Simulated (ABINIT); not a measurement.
# Ca2Ge (Fm-3m): G0W0 in ABINIT against the screening cutoff in the self-energy

Aim: move the screening cutoff in the self-energy of a G0W0 run on Ca2Ge (Fm-3m) over a wide range.

Method: LDA and many-body steps on it, plane waves, in ABINIT 10.8.3.

## 1. The structure

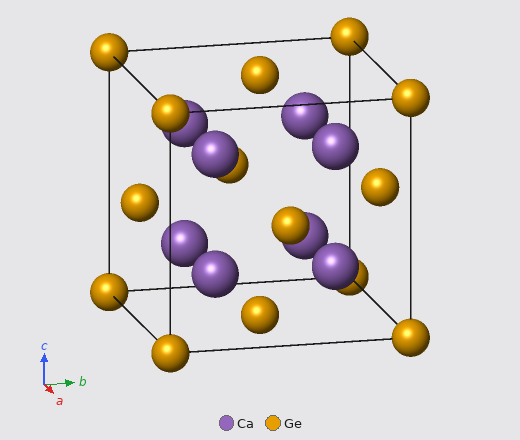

The cell as given, slightly off an axis (calcium purple, germanium orange). This picture shows the conventional cell, with its axes. Some periodic images of atoms are drawn too.

The cell and positions are those that the Materials Project relaxed with its own functionals (PBE, PBE+U or r2SCAN), kept fixed.

## 2. Screening, 2×2×2 mesh, 167 bands, screening to 176.9 eV

This step: ABINIT 10.8.3; RPA screening on LDA, plane waves, norm-conserving pseudopotentials.

The RPA dielectric matrix is built and inverted for each q.

The input, run.abi:

```
acell 3*1.0 Angstrom
rprim 
  -0.000000000000 3.593705330000 3.593705330000
  3.593705330000 -0.000000000000 3.593705330000
  3.593705330000 3.593705330000 -0.000000000000
ntypat 2
znucl 20 32
natom 3
typat 1 1 2
xred 
  0.750000000000 0.750000000000 0.750000000000
  0.250000000000 0.250000000000 0.250000000000
  0.000000000000 0.000000000000 0.000000000000
pp_dirpath "pseudos"
pseudos "Ca.upf, Ge.upf"
ecut 35
ngkpt 2 2 2
nshiftk 1
shiftk 0 0 0
kptopt 1
chksymbreak 0
istwfk *1
occopt 1
irdwfk 1
optdriver 3
nband 167
ecuteps 6.5
inclvkb 2
awtr 1
symchi 1
indata_prefix "in"
outdata_prefix "out"
tmpdata_prefix "tmp"
```

On the command line:

```bash
> OMP_NUM_THREADS=1 mpirun -n 4 abinit run.abi > log
```

What it wrote:

```text
.Version 10.8.3 of ABINIT. v10.8.2 released Aug 2026.

 Symmetries : space group Fm -3 m (#225); Bravais cF (face-center cubic)
[... echo of the input left out ...]
== DATASET  1 ==================================================================
-   mpi_nproc: 4, omp_nthreads: 1 (-1 if OMP is not activated)

--- !DatasetInfo
iteration_state: {dtset: 1, }
dimensions: {natom: 3, nkpt: 3, mband: 167, nsppol: 1, nspinor: 1, nspden: 1, mpw: 6230, }
cutoff_energies: {ecut:  35.0, pawecutdg:  -1.0, }
electrons: {nelect:   3.40000000E+01, charge:   0.00000000E+00, occopt:   1.00000000E+00, tsmear:   1.00000000E-02, }

 SCREENING: Calculation of the susceptibility and dielectric matrices

 Based on a program developped by R.W. Godby, V. Olevano, G. Onida, and L. Reining.
 Incorporated in ABINIT by V. Olevano, G.-M. Rignanese, and M. Torrent.
.Using double precision arithmetic ; gwpc =  8

[... cell and pseudopotentials left out ...]
--------------------------------------------------------------------------------

 ==== K-mesh for the wavefunctions ====
 Number of points in the irreducible wedge :     3
[... list of points left out ...]
 Together with 48 symmetry operations and time-reversal symmetry
 yields     8 points in the full Brillouin Zone.

 ==== Q-mesh for the screening function ====
 Number of points in the irreducible wedge :     3
[... list of points left out ...]
 Together with 48 symmetry operations and time-reversal symmetry
 yields     8 points in the full Brillouin Zone.

 setmesh: FFT mesh size selected  =    40x   40x   40
          total number of points  =        64000

 vcoul_init : cutoff-mode = AUXILIARY_FUNCTION
 q-points for optical limit:   1
     1)      0.000010    0.000020    0.000030

- screening: taking advantage of time-reversal symmetry
- Maximum band index for partially occupied states nbvw = 17
- Remaining bands to be divided among processors   nbcw = 150
- Number of bands treated by each node ~37

 Number of electrons calculated from density =   34.0000; Expected =   34.0000
 average of density, n =  0.054278
 r_s =    1.6384
 omega_plasma =   22.4734 [eV]

 calculating chi0 at frequencies [eV] :
  1    0.000000E+00    0.000000E+00
  2    0.000000E+00    2.247336E+01

--------------------------------------------------------------------------------
  q-point number  1        q = ( 0.000000, 0.000000, 0.000000) [r.l.u.]
--------------------------------------------------------------------------------
[... chi0 elements left out ...]
 For q-point:  0.000010 0.000020 0.000030
  dielectric constant =  63.8777
  dielectric constant without local fields =  84.3980

  Average fulfillment of the sum rule on Im[epsilon] for q-point    1 :     62.12  [%]
[... wings left out ...]
  q-point number  2        q = ( 0.500000, 0.000000, 0.000000) [r.l.u.]
--------------------------------------------------------------------------------
[... chi0 elements left out ...]
  Average fulfillment of the sum rule on Im[epsilon] for q-point    2 :     66.06  [%]

 [... 1 further q-points ...]
```

Elapsed: 25 s, on 4 MPI ranks of Arm Neoverse V1, shared host; peak memory 1.2 GiB; 100 s of CPU time.

This step gave:

| Quantity | Value |
| --- | --- |
| ε∞ with local fields, on this mesh, along the program's q direction | 63.88 |
| the same without local fields | 84.40 |
| plasma frequency | 22.47 eV |
| plane waves in the screening matrix | 531 |

Local fields lower ε∞ by 24 %. On a Γ-centred mesh this coarse the value itself is usually too large, while a short band sum pulls it down.

## 3. 0.7 Ha

This step: G0W0 on LDA, plane waves, norm-conserving pseudopotentials.

run.abi: that of step 2 with these lines changed.

```diff
@@ -24,8 +24,17 @@
 irdwfk 1
-optdriver 3
+optdriver 4
 nband 167
-ecuteps 6.5
-inclvkb 2
-awtr 1
-symchi 1
+gwcalctyp 0
+ecutsigx 35
+symsigma 1
+nkptgw 2
+kptgw 
+  0.5000000000 0.5000000000 0.0000000000
+  0.0000000000 0.0000000000 0.0000000000
+bdgw 
+  16 19
+  15 20
+ecuteps 0.7
+irdscr 1
+ppmodel 1
 indata_prefix "in"
```

What it wrote:

```text
.Version 10.8.3 of ABINIT. v10.8.2 released Aug 2026.

 Symmetries : space group Fm -3 m (#225); Bravais cF (face-center cubic)
[... echo of the input left out ...]
== DATASET  1 ==================================================================
-   mpi_nproc: 4, omp_nthreads: 1 (-1 if OMP is not activated)

--- !DatasetInfo
iteration_state: {dtset: 1, }
dimensions: {natom: 3, nkpt: 3, mband: 167, nsppol: 1, nspinor: 1, nspden: 1, mpw: 6230, }
cutoff_energies: {ecut:  35.0, pawecutdg:  -1.0, }
electrons: {nelect:   3.40000000E+01, charge:   0.00000000E+00, occopt:   1.00000000E+00, tsmear:   1.00000000E-02, }

 SIGMA: Calculation of the GW corrections

 Based on a program developped by R.W. Godby, V. Olevano, G. Onida, and L. Reining.
 Incorporated in ABINIT by V. Olevano, G.-M. Rignanese, and M. Torrent.
.Using double precision arithmetic ; gwpc =  8

[... cell and pseudopotentials left out ...]
--------------------------------------------------------------------------------

 ==== K-mesh for the wavefunctions ====
 Number of points in the irreducible wedge :     3
[... list of points left out ...]
 Together with 48 symmetry operations and time-reversal symmetry
 yields     8 points in the full Brillouin Zone.

 ==== Q-mesh for screening function ====
 Number of points in the irreducible wedge :     3
[... list of points left out ...]
 Together with 48 symmetry operations and time-reversal symmetry
 yields     8 points in the full Brillouin Zone.

 vcoul_init : cutoff-mode = AUXILIARY_FUNCTION
 q-points for optical limit:   1
     1)      0.000010    0.000020    0.000030
 setmesh: FFT mesh size selected  =    54x   54x   54
          total number of points  =       157464

 Number of electrons calculated from density =   34.0000; Expected =   34.0000
 average of density, n =  0.054278
 r_s =    1.6384
 omega_plasma =   22.4734 [eV]

 === KS Band Gaps ===
  >>>> For spin  1
   Minimum direct gap =   0.5482 [eV], located at k-point      :   0.5000  0.5000  0.0000
   Fundamental gap    =   0.5482 [eV], Top of valence bands at :   0.5000  0.5000  0.0000
                                       Bottom of conduction at :   0.5000  0.5000  0.0000
 SIGMA fundamental parameters:
 PLASMON POLE MODEL  1
 number of plane-waves for SigmaX                 6183
 number of plane-waves for SigmaC and W             15
 number of plane-waves for wavefunctions          6183
 number of bands                                   167
 number of independent spin polarizations            1
 number of spinorial components                      1
 number of k-points in IBZ                           3
 number of q-points in IBZ                           3
 number of symmetry operations                      48
 number of k-points in BZ                            8
 number of q-points in BZ                            8
 number of frequencies for dSigma/dE                 9
 frequency step for dSigma/dE [eV]                0.25
 number of omega for Sigma on real axis              0
 max omega for Sigma on real axis  [eV]           0.00
 zcut for avoiding poles [eV]                     0.10

 EPSILON^-1 parameters (SCR file):
 dimension of the eps^-1 matrix on file            531
 dimension of the eps^-1 matrix used                15
 number of plane-waves for wavefunctions          6183
 number of bands                                   167
 number of q-points in IBZ                           3
 number of frequencies                               2
 number of real frequencies                          1
 number of imag frequencies                          1

 matrix elements of self-energy operator (all in [eV])

 Perturbative Calculation

--- !SelfEnergy_ee
iteration_state: {dtset: 1, }
kpoint     : [   0.500,    0.500,    0.000, ]
spin       : 1
KS_gap     :    0.548
QP_gap     :    0.992
Delta_QP_KS:    0.444
data: !SigmaeeData |
     Band     E0 <VxcDFT>   SigX SigC(E0)      Z dSigC/dE  Sig(E)    E-E0       E
       16   3.440 -10.703 -12.366   1.819   0.790  -0.266 -10.579   0.124   3.563
       17   3.440 -10.703 -12.366   1.819   0.790  -0.266 -10.579   0.124   3.563
       18   3.988  -8.170  -3.892  -3.561   0.792  -0.262  -7.602   0.568   4.556
       19   5.084 -10.729  -5.225  -3.894   0.787  -0.270  -9.462   1.267   6.350

--- !SelfEnergy_ee
iteration_state: {dtset: 1, }
kpoint     : [   0.000,    0.000,    0.000, ]
spin       : 1
KS_gap     :    1.561
QP_gap     :    1.671
Delta_QP_KS:    0.110
data: !SigmaeeData |
     Band     E0 <VxcDFT>   SigX SigC(E0)      Z dSigC/dE  Sig(E)    E-E0       E
       15   3.044 -10.949 -11.991   1.542   0.787  -0.271 -10.556   0.393   3.437
       16   3.044 -10.949 -11.991   1.542   0.787  -0.271 -10.556   0.393   3.437
       17   3.044 -10.949 -11.991   1.542   0.787  -0.271 -10.556   0.393   3.437
       18   4.606  -9.138  -4.890  -3.616   0.796  -0.256  -8.635   0.503   5.109
       19   5.251 -11.827  -5.754  -4.102   0.784  -0.276 -10.282   1.545   6.796
       20   5.251 -11.827  -5.754  -4.102   0.784  -0.276 -10.282   1.545   6.796

== END DATASET(S) ==============================================================
================================================================================

 -outvars: echo values of variables after computation  --------
           etotal      0.0000000000E+00
            nband         167
             nkpt           3
          spgroup         225
 [... the other variables as echoed above ...]

 Calculation completed.
```

The job ended after 4.4 s (4 MPI ranks; peak memory 0.78 GiB).

Numbers from this step:

```
G0W0 gap on the points computed              : 0.9930 eV
starting gap on the mesh                     : 0.5483 eV
k of the valence top                         : 0.5, 0.5, 0
k of the conduction bottom                   : 0.5, 0.5, 0
Z at the valence top                         : 0.79
Z at the conduction bottom                   : 0.792
least direct G0W0 gap on the computed points : 0.9930 eV
```

## 4. 1.3 Ha

run.abi: that of step 3 with these lines changed.

```diff
@@ -36,3 +36,3 @@
   15 20
-ecuteps 0.7
+ecuteps 1.3
 irdscr 1
```

What it wrote:

```text
.Version 10.8.3 of ABINIT. v10.8.2 released Aug 2026.

 Symmetries : space group Fm -3 m (#225); Bravais cF (face-center cubic)
[... echo of the input left out ...]
== DATASET  1 ==================================================================
-   mpi_nproc: 4, omp_nthreads: 1 (-1 if OMP is not activated)

--- !DatasetInfo
iteration_state: {dtset: 1, }
dimensions: {natom: 3, nkpt: 3, mband: 167, nsppol: 1, nspinor: 1, nspden: 1, mpw: 6230, }
cutoff_energies: {ecut:  35.0, pawecutdg:  -1.0, }
electrons: {nelect:   3.40000000E+01, charge:   0.00000000E+00, occopt:   1.00000000E+00, tsmear:   1.00000000E-02, }

 SIGMA: Calculation of the GW corrections

 Based on a program developped by R.W. Godby, V. Olevano, G. Onida, and L. Reining.
 Incorporated in ABINIT by V. Olevano, G.-M. Rignanese, and M. Torrent.
.Using double precision arithmetic ; gwpc =  8

[... cell and pseudopotentials left out ...]
--------------------------------------------------------------------------------

 ==== K-mesh for the wavefunctions ====
 Number of points in the irreducible wedge :     3
[... list of points left out ...]
 Together with 48 symmetry operations and time-reversal symmetry
 yields     8 points in the full Brillouin Zone.

 ==== Q-mesh for screening function ====
 Number of points in the irreducible wedge :     3
[... list of points left out ...]
 Together with 48 symmetry operations and time-reversal symmetry
 yields     8 points in the full Brillouin Zone.

 vcoul_init : cutoff-mode = AUXILIARY_FUNCTION
 q-points for optical limit:   1
     1)      0.000010    0.000020    0.000030
 setmesh: FFT mesh size selected  =    54x   54x   54
          total number of points  =       157464

 Number of electrons calculated from density =   34.0000; Expected =   34.0000
[...]
number of omega for Sigma on real axis              0
 max omega for Sigma on real axis  [eV]           0.00
 zcut for avoiding poles [eV]                     0.10

 EPSILON^-1 parameters (SCR file):
 dimension of the eps^-1 matrix on file            531
 dimension of the eps^-1 matrix used                59
 number of plane-waves for wavefunctions          6183
 number of bands                                   167
 number of q-points in IBZ                           3
 number of frequencies                               2
 number of real frequencies                          1
 number of imag frequencies                          1

 matrix elements of self-energy operator (all in [eV])

 Perturbative Calculation

--- !SelfEnergy_ee
iteration_state: {dtset: 1, }
kpoint     : [   0.500,    0.500,    0.000, ]
spin       : 1
KS_gap     :    0.548
QP_gap     :    1.141
Delta_QP_KS:    0.593
data: !SigmaeeData |
     Band     E0 <VxcDFT>   SigX SigC(E0)      Z dSigC/dE  Sig(E)    E-E0       E
       16   3.440 -10.703 -12.366   1.384   0.774  -0.292 -10.918  -0.215   3.224
       17   3.440 -10.703 -12.366   1.384   0.774  -0.292 -10.918  -0.215   3.224
       18   3.988  -8.170  -3.892  -3.796   0.785  -0.273  -7.792   0.378   4.365
[...]
--- !SelfEnergy_ee
iteration_state: {dtset: 1, }
kpoint     : [   0.000,    0.000,    0.000, ]
spin       : 1
KS_gap     :    1.561
QP_gap     :    1.842
Delta_QP_KS:    0.280
data: !SigmaeeData |
     Band     E0 <VxcDFT>   SigX SigC(E0)      Z dSigC/dE  Sig(E)    E-E0       E
[...]
19   5.251 -11.827  -5.754  -4.584   0.771  -0.297 -10.679   1.148   6.400
       20   5.251 -11.827  -5.754  -4.584   0.771  -0.297 -10.679   1.148   6.400

== END DATASET(S) ==============================================================
================================================================================

 -outvars: echo values of variables after computation  --------
           etotal      0.0000000000E+00
            nband         167
             nkpt           3
          spgroup         225
 [... the other variables as echoed above ...]

 Calculation completed.
```

It took 4.6 s on 4 MPI ranks; peak memory 0.79 GiB.

Numbers from this step:

| Quantity | Value |
| --- | --- |
| G0W0 gap on the points computed | 1.141 eV |
| starting gap on the mesh | 0.5483 eV |
| k of the valence top | 0.5, 0.5, 0 |
| k of the conduction bottom | 0.5, 0.5, 0 |
| Z at the valence top | 0.774 |
| Z at the conduction bottom | 0.785 |
| least direct G0W0 gap on the computed points | 1.141 eV |

## 5. 2.3 Ha

The self-energy is evaluated for the states that the input lists, and the levels follow from it, in one-shot runs by the linearised quasiparticle equation.

run.abi: that of step 4 with these lines changed.

```diff
@@ -36,3 +36,3 @@
   15 20
-ecuteps 1.3
+ecuteps 2.3
 irdscr 1
```

What it wrote:

```text
.Version 10.8.3 of ABINIT. v10.8.2 released Aug 2026.

 Symmetries : space group Fm -3 m (#225); Bravais cF (face-center cubic)
[... echo of the input left out ...]
== DATASET  1 ==================================================================
-   mpi_nproc: 4, omp_nthreads: 1 (-1 if OMP is not activated)

--- !DatasetInfo
iteration_state: {dtset: 1, }
dimensions: {natom: 3, nkpt: 3, mband: 167, nsppol: 1, nspinor: 1, nspden: 1, mpw: 6230, }
cutoff_energies: {ecut:  35.0, pawecutdg:  -1.0, }
[...]
Band     E0 <VxcDFT>   SigX SigC(E0)      Z dSigC/dE  Sig(E)    E-E0       E
[...]
19   5.251 -11.827  -5.754  -4.646   0.769  -0.300 -10.730   1.097   6.349
       20   5.251 -11.827  -5.754  -4.646   0.769  -0.300 -10.730   1.097   6.349

== END DATASET(S) ==============================================================
================================================================================

 -outvars: echo values of variables after computation  --------
           etotal      0.0000000000E+00
            nband         167
             nkpt           3
          spgroup         225
 [... the other variables as echoed above ...]

 Calculation completed.
```

Run time: 5 s. Hardware: 4 MPI ranks; peak memory 0.8 GiB.

This step gave:

- G0W0 gap on the points computed: 1.230 eV
- starting gap on the mesh: 0.5483 eV
- k of the valence top: 0.5, 0.5, 0
- k of the conduction bottom: 0.5, 0.5, 0
- least direct G0W0 gap on the computed points: 1.230 eV

The gap on the mesh goes from 0.55 eV to 1.23 eV, a correction of +0.68 eV.

## 6. 3.2 Ha

run.abi: that of step 5 with these lines changed.

```diff
@@ -36,3 +36,3 @@
   15 20
-ecuteps 2.3
+ecuteps 3.2
 irdscr 1
```

What it wrote:

```text
.Version 10.8.3 of ABINIT. v10.8.2 released Aug 2026.

 Symmetries : space group Fm -3 m (#225); Bravais cF (face-center cubic)
[... echo of the input left out ...]
== DATASET  1 ==================================================================
-   mpi_nproc: 4, omp_nthreads: 1 (-1 if OMP is not activated)

--- !DatasetInfo
iteration_state: {dtset: 1, }
dimensions: {natom: 3, nkpt: 3, mband: 167, nsppol: 1, nspinor: 1, nspden: 1, mpw: 6230, }
cutoff_energies: {ecut:  35.0, pawecutdg:  -1.0, }
[...]
Band     E0 <VxcDFT>   SigX SigC(E0)      Z dSigC/dE  Sig(E)    E-E0       E
[...]
19   5.251 -11.827  -5.754  -4.642   0.768  -0.302 -10.729   1.098   6.350
       20   5.251 -11.827  -5.754  -4.642   0.768  -0.302 -10.729   1.098   6.350

== END DATASET(S) ==============================================================
================================================================================

 -outvars: echo values of variables after computation  --------
           etotal      0.0000000000E+00
            nband         167
             nkpt           3
          spgroup         225
 [... the other variables as echoed above ...]

 Calculation completed.
```

Run time: 6.5 s. Hardware: 4 MPI ranks; peak memory 0.89 GiB.

This step gave:

| Item | Value |
| --- | --- |
| G0W0 gap on the points computed | 1.272 eV |
| starting gap on the mesh | 0.5483 eV |
| k of the valence top | 0.5, 0.5, 0 |
| k of the conduction bottom | 0.5, 0.5, 0 |
| least direct G0W0 gap on the computed points | 1.272 eV |

Against the run before, the gap moves by +0.042 eV.

[end of part 1 of 2]

[Paths, hosts, dates, memory and timing lines, banners, echoed tables and standing remarks are left out of the program output.]

[Logs are printed without paths, hosts, clocks, repeated set-up lines and the standing remarks that a program may print on its own settings, such as how far it seeks lower states.]

[Runs of the session that timed out or met a known fault of the program may be left out.]

[Hosts, paths, dates, database ids (printed as entryN), source tags and the programs' standing remarks are cut or masked in the printed files.]

[G0W0 gaps are taken among the corrected bands and points alone; a level outside them can change the order at an edge.]

[Where the unnamed code stands beside ABINIT at settings called matched, ABINIT's density can come from a denser mesh and the files from another edition; pairs whose starting gaps differed by over 0.03 eV were left out, so agreement reads better than it is.]
